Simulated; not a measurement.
# Which axis? Three views of BaBrF

BaBrF in the tetragonal space group P4/nmm, a = 4.402 Å and c = 7.236 Å. The picture shows the structure after relaxing cell and atoms with LDA.

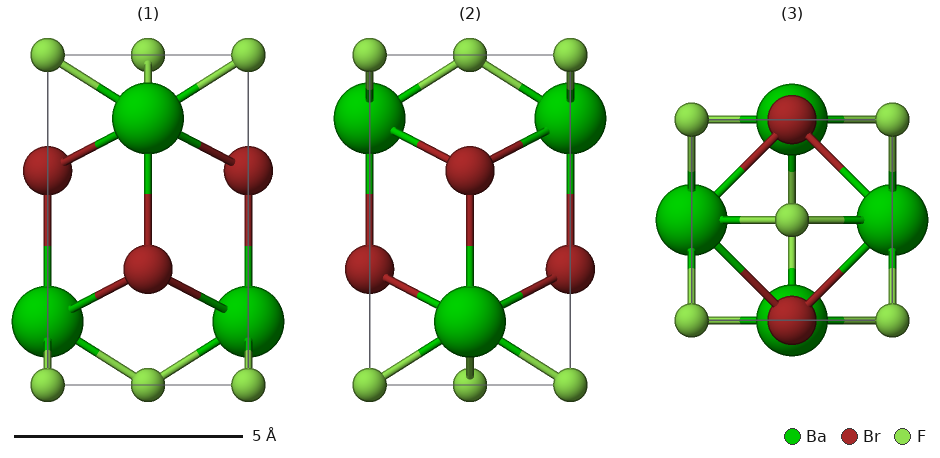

## Questions

1. Which panel looks down c?

## Answers

1. Panel (3). Down c the outline of a tetragonal cell is a square, 4.40 Å on a side. The other two show rectangles of 4.40 by 7.24 Å.

Atoms that lie behind one another merge in such a view: the 18 balls drawn show at 12 places down a, 12 places down b and 9 places down c.

The run (cell relaxation, LDA, BaBrF, 6 atoms, k-mesh 6×6×4, cutoff 420 eV) took 27 s on 3 threads of Intel Xeon at 2.30GHz, shared host.
